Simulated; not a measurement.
# Atomic motion in the optical modes of ZnGaAsSe

ZnGaAsSe, trigonal, space group R3m (No. 160); a = 3.949 Å and c = 19.430 Å. Drawn is one of the zone-centre modes. The arrows give direction and relative size of each atom's displacement. Modes computed with PBEsol+D3(BJ) by linear response (a plane-wave cutoff of 420 eV and 12 × 12 × 12 k-points), at the computed lattice constants.

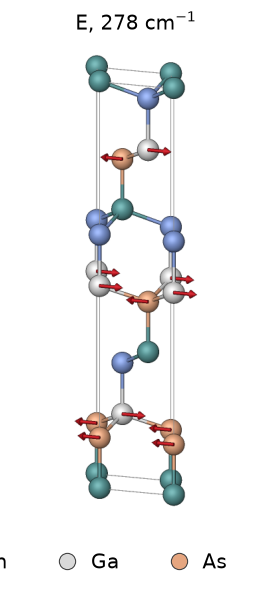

The E mode at 278 cm⁻¹ is twofold, so the motion can also point elsewhere; in it Ga has 51 % of the kinetic energy. The electric field that a polar vibration sets up near the zone centre splits off a longitudinal mode at a higher frequency, which isn't drawn here.

The run says nothing on whether this crystal structure is the stable one.

Run time: 17 min on 2 threads of AMD EPYC 9R45 (Zen 5), shared host (DFPT phonons, PBEsol+D3(BJ), ZnGaAsSe, 4 atoms, k-mesh 12×12×12, cutoff 420 eV).
